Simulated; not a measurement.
**ZnF2 (P4_2/mnm):V_F, thermodynamic levels from a 72-atom cell**

Charge states of V_F in ZnF2 (P4_2/mnm), set against the band edges. Model: a cell of 72 host atoms with 1 F taken out.

Calculated with an electronic-structure code; place-levels on PBEsol runs: charge-transition levels and formation energies with image-charge correction and potential alignment at the atomic sites.

**1. Set-up**

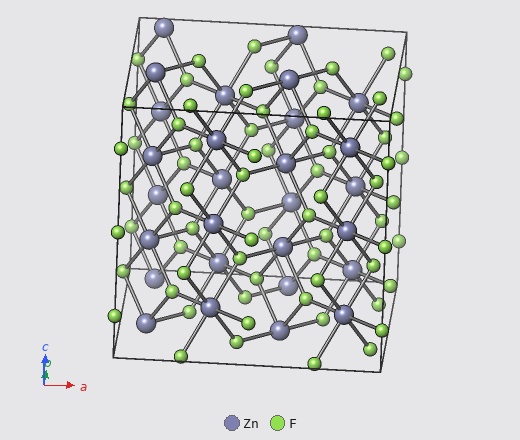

The cell as given, slightly off an axis (zinc blue, fluorine green). Bonds to atoms that aren't drawn are left out. Some periodic images of atoms are drawn too.

The cell holds 71 atoms: 24 Zn and 47 F. Its edges and angles: a = 9.434 Å, b = 9.434 Å, c = 9.386 Å, α = 90.0°, β = 90.0°, γ = 90.0°. It derives from ZnF2 (space group P4_2/mnm). Nearest the centre at fractional (0.402, 0.598, 0.500): Zn25 at 2.03 Å, Zn67 at 2.04 Å, Zn61 at 2.04 Å, F47 at 2.62 Å, F34 at 2.88 Å, F32 at 2.88 Å, F28 at 2.88 Å, F27 at 2.88 Å.

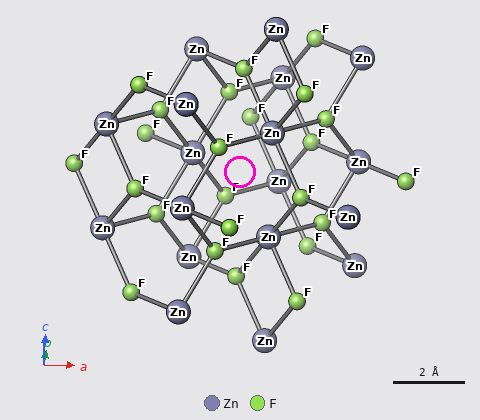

The atoms within 5 Å of the centre. A ring marks the centre wherever it is empty.

Screening for the image-charge correction: ε∞ = (2.57, 2.57, 2.68), ε0 = (8.79, 8.79, 6.75), from a response run on this crystal (DFPT, PBEsol) at that run's own cell.

The cell's shortest repeat is 9.4 Å.

**2. Charge states**

Levels follow from differences of total energies between charge states, each relaxed by itself.

Each atom starts 0.05 Å or so off its site in a random direction: a symmetric start keeps its symmetry, and would miss off-centre moves and Jahn–Teller distortions. Forces are taken at one point at (¼, ¼, ¼). The cell holds 1 electron more than the neutral one, with a uniform background that keeps it neutral on the whole.

The sampling was tested on the host first: at the k-points planned (1x1x1 shifted 0.25 0.25 0.25) its energy lies 0.000 eV an atom from the dense-mesh value, under the bound of 0.02 eV set for this test; that bounds the host's error, not the defect's.

One state's input; the others differ in charge, spin, start and seed, and in occupations where the table says so.

Contents of qm1.relax/input.yaml:

```yaml
crystal:
  lattice:
    - [9.43438626, 0.0, 0.0]
    - [0.0, 9.43438626, 0.0]
    - [0.0, 0.0, 9.38579051]
  atoms:
    - { symbol: Zn, position: [0.25, 0.25, 0.16666667] }
    - { symbol: Zn, position: [0.0, 0.0, 0.0] }
[... 4 atom lines left out ...]
    - { symbol: Zn, position: [0.25, 0.25, 0.5] }
[... 1 atom line left out ...]
    - { symbol: F, position: [0.34808194, 0.34808194, 0.33333333] }
[... 2 atom lines left out ...]
    - { symbol: F, position: [0.09808194, 0.40191806, 0.5] }
[... 2 atom lines left out ...]
    - { symbol: F, position: [0.34808194, 0.34808194, 0.66666667] }
[... 3 atom lines left out ...]
    - { symbol: Zn, position: [0.25, 0.75, 0.16666667] }
[... 2 atom lines left out ...]
    - { symbol: F, position: [0.40191806, 0.59808194, 0.16666667] }
[... 2 atom lines left out ...]
    - { symbol: Zn, position: [0.25, 0.75, 0.5] }
[... 1 atom line left out ...]
    - { symbol: F, position: [0.34808194, 0.84808194, 0.33333333] }
    - { symbol: F, position: [0.15191806, 0.65191806, 0.33333333] }
[... 1 atom line left out ...]
    - { symbol: Zn, position: [0.25, 0.75, 0.83333333] }
[... 1 atom line left out ...]
    - { symbol: F, position: [0.34808194, 0.84808194, 0.66666667] }
    - { symbol: F, position: [0.40191806, 0.59808194, 0.83333333] }
    - { symbol: F, position: [0.15191806, 0.65191806, 0.66666667] }
[... 12 atom lines left out ...]
    - { symbol: F, position: [0.59808194, 0.40191806, 0.5] }
[... 12 atom lines left out ...]
    - { symbol: Zn, position: [0.75, 0.75, 0.5] }
    - { symbol: Zn, position: [0.5, 0.5, 0.33333333] }
[... 2 atom lines left out ...]
    - { symbol: F, position: [0.65191806, 0.65191806, 0.33333333] }
    - { symbol: F, position: [0.59808194, 0.90191806, 0.5] }
[... 1 atom line left out ...]
    - { symbol: Zn, position: [0.5, 0.5, 0.66666667] }
[... 2 atom lines left out ...]
    - { symbol: F, position: [0.65191806, 0.65191806, 0.66666667] }
    - { symbol: F, position: [0.59808194, 0.90191806, 0.83333333] }
  host:
    repeats: [2, 2, 3]
    atoms:
      - { symbol: Zn, position: [0.5, 0.5, 0.5] }
      - { symbol: Zn, position: [0.0, 0.0, 0.0] }
      - { symbol: F, position: [0.69616388, 0.69616388, 0.0] }
      - { symbol: F, position: [0.80383612, 0.19616388, 0.5] }
      - { symbol: F, position: [0.30383612, 0.30383612, 0.0] }
      - { symbol: F, position: [0.19616388, 0.80383612, 0.5] }
total_charge: -1
basis:
  ecutwfc: 420
  xc_grid: 2
hamiltonian:
  xc: pbesol
kpoints:
  mp_grid: { grid: [1, 1, 1], shift: [0.25, 0.25, 0.25] }
scf:
  occupations: { method: fixed }
  max_iter: 80
output:
  forces: true
  charged_corrections:
    epsilon: [2.57, 2.57, 2.68]
    static_epsilon: [8.79, 8.79, 6.75]
    defect_position: [0.401918, 0.598082, 0.5]
relax:
  f_tol: 0.02
  max_steps: 80
  random_displacement: { amplitude: 0.05, seed: 8733 }
checkpoint:
  write: "../qm1.relax.run"
  compress: false
  write_wavefunctions: true
  write_every: 100000
```

Started as:

```
dft run input.yaml --threads 4 --pin off --max-ram 7536MiB --backend cpu --events-out ev --progress --plain --runs-dir out
```

Defect states can disperse in a cell of this size, so the energy is taken again at a 2×2×2 shifted mesh, on the relaxed structure.

The run of this state that the levels use, under PBEsol:

Contents of qm1.point/input.yaml:

```yaml
crystal:
  checkpoint: "../qm1.relax.run"
  host: checkpoint
total_charge: -1
basis:
  ecutwfc: 420
  xc_grid: 2
hamiltonian:
  xc: pbesol
kpoints:
  mp_grid: { grid: [2, 2, 2], shift: [0.5, 0.5, 0.5] }
scf:
  occupations: { method: fermi_dirac, width: 0.01 }
  max_iter: 80
output:
  forces: true
  eigenvalues: true
  charged_corrections:
    epsilon: [2.57, 2.57, 2.68]
    static_epsilon: [8.79, 8.79, 6.75]
    defect_position: [0.401918, 0.598082, 0.5]
  eigenstates: { localisation: true }
  populations: true
  band_densities: [{ bands: [v1, v1] }, { bands: [c1, c1] }]
  write_density: true
  write_potential: true
  volumetric_format: npy
  elf: true
checkpoint:
  read: "../qm1.relax.run"
  write: "../qm1.point.run"
  compress: false
  write_wavefunctions: false
  write_every: 100000
```

Relaxations under PBEsol at one point at (¼, ¼, ¼); times on 4 threads of Arm Neoverse V1, shared host:

| charge | moment (μB) | occupations | outcome | steps | largest displacement against the far atoms (Å) | time |
| --- | --- | --- | --- | --- | --- | --- |
| −1 | 0 | fixed | converged | 9 | 0.92 | 2.6 min |
| 0 | 1 | fixed | converged | 4 | 0.07 | 2.5 min |
| +1 | 0 | fixed | converged | 5 | 0.23 | 94 s |

Single points under PBEsol at a 2×2×2 shifted mesh; times on 4 threads of Arm Neoverse V1, shared host:

```
charge  moment (μB)  occupations    outcome     time
    −1            0  fermi-dirac  converged    2 min
     0            1  fermi-dirac  converged  4.8 min
    +1            0  fermi-dirac  converged  1.9 min
```

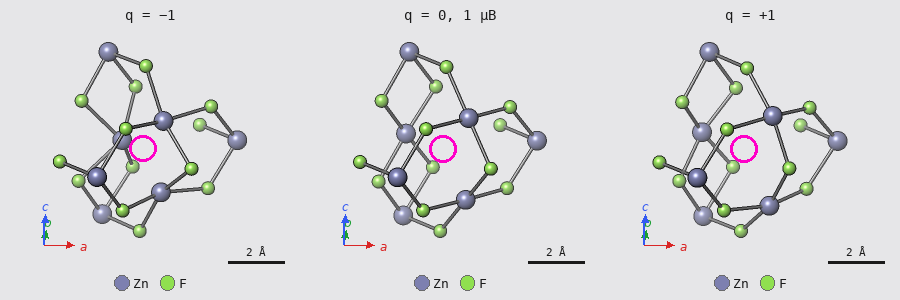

The structures near the centre after relaxation with PBEsol, by charge. A ring marks the centre wherever it is empty.

Distances (Å) from the ideal centre to the nearest atoms after relaxation with PBEsol:

```
charge  moment (μB)       1.       2.       3.      4.      5.      6.
    −1            0  Zn 1.13  Zn 1.71  Zn 1.72  F 2.65  F 2.79  F 2.79
     0            1  Zn 2.02  Zn 2.03  Zn 2.04  F 2.60  F 2.81  F 2.81
    +1            0  Zn 2.25  Zn 2.26  Zn 2.26  F 2.48  F 2.76  F 2.77
```

**3. Levels against the band edges, PBEsol**

A charged cell interacts with its images and the background, and its potential has another zero than the host's. place-levels removes the first by a point-charge model, screened by the static dielectric constant since the ions have relaxed around the charge, and the second by comparing potentials at atoms far from the defect.

The host is a run of the defect-free crystal in the same cutoffs, grids and k-points, so that basis and sampling errors cancel in part in the differences. Its band edges come from a run of the primitive cell that searches the zone for them. The host is run in a cell of 18 atoms on a matching mesh. Chemical potentials are energies per atom of F (F2 molecule), run with the same functional and cutoff.

Contents of levels.point.yaml:

```yaml
host:
  run: host.point.run
  levels_from: { run: edges.point.run }
states: [qm1.point.run, q0_M1.point.run, qp1.point.run]
geometry_from:
  qm1.point.run: qm1.relax.run
  q0_M1.point.run: q0_M1.relax.run
  qp1.point.run: qp1.relax.run
  host.point.run: host.relax.run
chemical_potentials:
  F:
    energy: -797.642924
    dataset: <sha256 of the dataset>
epsilon: [2.57, 2.57, 2.68]
static_epsilon: [8.79, 8.79, 6.75]
vertical:
  - { from: qm1.point.run, to: qm1.point_neutral.run }
  - { from: qp1.point.run, to: qp1.point_neutral.run }
```

Started as:

```
dft place-levels levels.point.yaml -- --threads 4 --pin off --max-ram 7536MiB
```

Numbers of over 12 decimals in the logs are rounded to 6 here.

Log:

```text
[... repeated set-up lines and file paths are left out, and long positions are rounded to six places ...]
(+1/0) 3.526 eV above the valence edge, in the conduction band; not on the lower envelope
(0/-1) 2.801 eV above the valence edge, 0.653 eV under the conduction edge; not on the lower envelope
(+1/-1) 3.163 eV above the valence edge, 0.290 eV under the conduction edge: charges between them are lowest nowhere
formation energy of charge +1: +1.684 eV with the Fermi level at the valence edge
formation energy of charge 0: +5.209 eV with the Fermi level at the valence edge
formation energy of charge -1: +8.010 eV with the Fermi level at the valence edge
vertical -1 to 0: no energy, since no alignment is typed
  the change from vertical[0].from (qm1.point.run) to vertical[0].to (qm1.point_neutral.run): by its potential at epsilon [2.57, 2.57, 2.68] it stands at 0.412 0.588 0.500, with an rms radius of about 2.4 Å (1.4 1.4 1.4 Å across the planes of the cell's [...]
vertical +1 to 0: no energy, since no alignment is typed
  the change from vertical[1].from (qp1.point.run) to vertical[1].to (qp1.point_neutral.run): by its potential at epsilon [2.57, 2.57, 2.68] it stands at 0.419 0.580 0.500, with an rms radius of about 4.8 Å (2.8 2.8 2.8 Å across the planes of the cell's [...]
  edges by pbesol of host.levels_from (edges.point.run), its mesh sampled to repeats of 28.16 Å (the valence edge +0.059 eV and the conduction edge -0.673 eV from those of the host's own run), gap 3.453 eV; the host is sampled to repeats of 26.62 Å
  the defect's cells are sampled to repeats of 26.62 Å, like sampling
  charge +1: -116398.2015 eV with its correction of +0.145 eV, at epsilon [8.79, 8.79, 6.75], aligned at sites: -0.1227 eV, mean over 39 atomic sites at or beyond 4.69 Å from the defect at [0.4019, 0.5981, 0.5000], with +0.000000 for the charge's moments and [...]
  charge 0: +0.000 eV for its dipole among its images, +0.000 omitted
  charge -1: -116384.7851 eV with its correction of +0.296 eV, at epsilon [8.79, 8.79, 6.75], aligned at sites: -0.0281 eV, mean over 39 atomic sites at or beyond 4.69 Å from the defect at [0.4019, 0.5981, 0.5000], with +0.000000 for the charge's moments and [...]
  of states[2] (qp1.point.run): it parts from the run at its places by a charge that spreads by about 2.8 Å along one vector (1.6 Å or more is wide), by its potential at epsilon [2.57, 2.57, 2.68], taken for that of held ions (one typed too small widens it), [...]
  of states[0] (qm1.point.run): its displacements don't fall off away from the defect: farther atoms stand 0.033 Å off the host's places. [...]
  of vertical[0].from (qm1.point.run): its displacements don't fall off away from the defect: farther atoms stand 0.033 Å off the host's places. [...]
  of vertical[0].to (qm1.point_neutral.run): its displacements don't fall off away from the defect: farther atoms stand 0.033 Å off the host's places. [...]
  of vertical[1].from (qp1.point.run): its displacements don't fall off away from the defect: farther atoms stand 0.052 Å off the host's places. [...]
  of vertical[1].to (qp1.point_neutral.run): its displacements don't fall off away from the defect: farther atoms stand 0.052 Å off the host's places. [...]
```

Run time: 0.38 s. Hardware: 4 threads of Arm Neoverse V1, shared host.

Levels between the charges placed, in eV above the valence top:

```
        gap (eV)  (+1/0)  (0/−1)
PBEsol      3.45    3.53    2.80
```

Corrections by state:

```
charge  moment (μB)  image terms and alignment (eV)  band filling (eV)                               ε used  over the lowest of its charge, as the program ranks them, band filling apart (eV)
    +1          0.0                           0.145                  -  principal values (6.75, 8.79, 8.79)                                                                              0.000
     0          1.0                           0.000                  -                                    -                                                                              0.000
    −1          0.0                           0.296                  -  principal values (6.75, 8.79, 8.79)                                                                              0.000
```

The charged structures listed were also run neutral, and place-levels reads from each pair, by the potential or the spins, how wide the charge is by which they differ; that can be the carrier of either run.

| charge | rms radius (Å) | spread where it is widest against the cell (Å) | wide from (Å) | reading |
| --- | --- | --- | --- | --- |
| +1 | 4.8 | 2.83 | 1.63 | wide |
| −1 | 2.4 | 1.43 | 1.63 | narrow |

The neutral runs of these pairs need not share the spin of the lowest neutral state, and very wide values only mean spread over the cell.

From the program's caveats on the states, each cut to its opening words:

- charge +1: it parts from the run at its places by a charge that spreads by about 2.8 Å along one vector (1.6 Å or more is wide), by its potential at epsilon [2.57, 2.57, [...]
- charge +1: its displacements don't fall off away from the defect: farther atoms stand 0.052 Å off the host's places
- charge −1: its displacements don't fall off away from the defect: farther atoms stand 0.033 Å off the host's places

Chemical potentials of the elements' reference phases, run alike. Formation energies (elemental references), with the Fermi level at the valence top and at the conduction bottom (gap 3.45 eV):

```
charge  at valence top (eV)  at conduction bottom (eV)  correction included (eV)
    +1                 1.68                       5.14                      0.15
     0                 5.21                       5.21                      0.00
    −1                 8.01                       4.56                      0.30
```

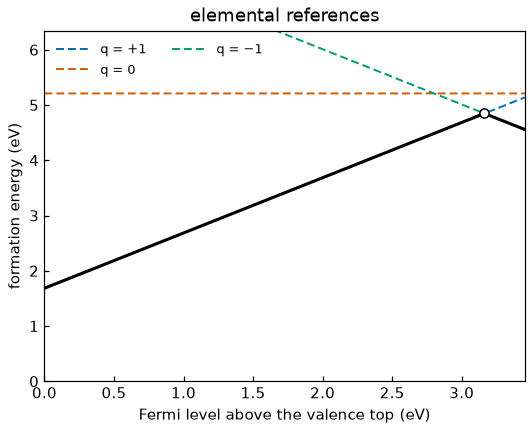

Formation energy against Fermi level; the thick line follows the lowest charge state and circles mark the transition levels.

**4. Effect of the sampling**

The relaxations' own energies give the levels at their sampling, for comparison.

Contents of levels.relax_mesh.yaml:

```yaml
host:
  run: host.relax.run
  levels_from: { run: edges.relax.run }
states: [qm1.relax.run, q0_M1.relax.run, qp1.relax.run]
chemical_potentials:
  F:
    energy: -797.642924
    dataset: <sha256 of the dataset>
```

Started as:

```
dft place-levels levels.relax_mesh.yaml -- --threads 4 --pin off --max-ram 7536MiB
```

Log:

```text
(+1/0) 3.529 eV above the valence edge, in the conduction band; not on the lower envelope
[...]
formation energy of charge +1: +1.685 eV with the Fermi level at the valence edge
formation energy of charge 0: +5.213 eV with the Fermi level at the valence edge
formation energy of charge -1: +8.010 eV with the Fermi level at the valence edge
  edges by pbesol of host.levels_from (edges.relax.run), its mesh sampled to repeats of 28.16 Å (the valence edge +0.059 eV and the conduction edge -0.673 eV from those of the host's own run), gap 3.453 eV; the host is sampled to repeats of 13.31 Å
[... the lines on each state left out ...]
```

Wall time 0.14 s (4 threads).

Levels between neighbouring charges, in eV above the valence top:

```
                        gap (eV)  (+1/0)  (0/−1)
one point at (¼, ¼, ¼)      3.45    3.53    2.80
  a 2×2×2 shifted mesh      3.45    3.53    2.80
```

Going from one point at (¼, ¼, ¼) to a 2×2×2 shifted mesh moves the levels that carry no band-filling term by up to 0.00 eV and formation energies against the elements by up to 0.00 eV.

**5. Another choice**

In this try the input is made faulty on purpose, to show what that does.

Another version of the file is tried.

levels.try0.yaml is levels.point.yaml with these lines changed:

```diff
-  run: host.point.run
+  run: qm1.point.run
```

Started as:

```
dft place-levels levels.try0.yaml -- --threads 4 --pin off --max-ram 7536MiB
```

Log:

```text
Error: geometry_from (host.point.run): no state or end of a change is of that run, nor, for geometry_from, the host
```

The job ended after 0.01 s (4 threads of Arm Neoverse V1, shared host).

The change: a defect cell named as host.

The command refused this file.

**6. What came out**

```json
{
  "gap of the host": "3.45 eV (PBEsol)",
  "level (plus 1/0)": "3.53 eV above the valence top, past the conduction bottom, not a change between lowest states",
  "level (0/minus 1)": "2.80 eV above the valence top, not a change between lowest states",
  "level (plus 1/minus 1)": "3.16 eV above the valence top",
  "lowest of the charges placed, just above the valence top (0.02 eV)": "+1",
  "lowest of the charges placed, just below the conduction bottom (0.02 eV)": "−1",
  "lowest formation energy at mid-gap of the charges run, elemental references": "3.41 eV"
}
```

What this shows: Of the charges placed (−1, 0 and +1), the lowest changes at 3.16 eV (+1/−1) above the valence top, in a gap of 3.45 eV. (+1/−1) passes over charge 0, which lies 0.36 eV above the two there; a lower structure or spin state of it, if missed, would change that. Charges above +1 and below −1 were not placed, so these runs say nothing of levels that involve them. States placed: +1 at 0 μB; 0 at 1 μB; −1 at 0 μB. Other spin states or structures, where not listed, weren't placed. Going from one point at (¼, ¼, ¼) to a 2×2×2 shifted mesh moves the levels that carry no band-filling term by up to 0.00 eV and formation energies against the elements by up to 0.00 eV. Keep in mind: PBEsol makes the gap too small and tends to spread out bound carriers; where a gas molecule sets a chemical potential or the host's formation energy, its binding is uncorrected.

[Logs are printed without paths, hosts, clocks, repeated set-up lines and the standing remarks that a program may print on its own settings, such as how far it seeks lower states.]

[Hosts, paths, dates, database ids (printed as entryN), source tags and the programs' standing remarks are cut or masked in the printed files.]

[Where a table of states has a column of steps, it counts the stored structures, which are thinned; the runs took as many ionic steps or more.]

[A defect's name tells the site on which it was built; relaxed atoms can leave that site.]

[For some hosts the program warned that the k-mesh of the response run may be too coarse for force constants and the static dielectric constant; such warnings are not shown here.]
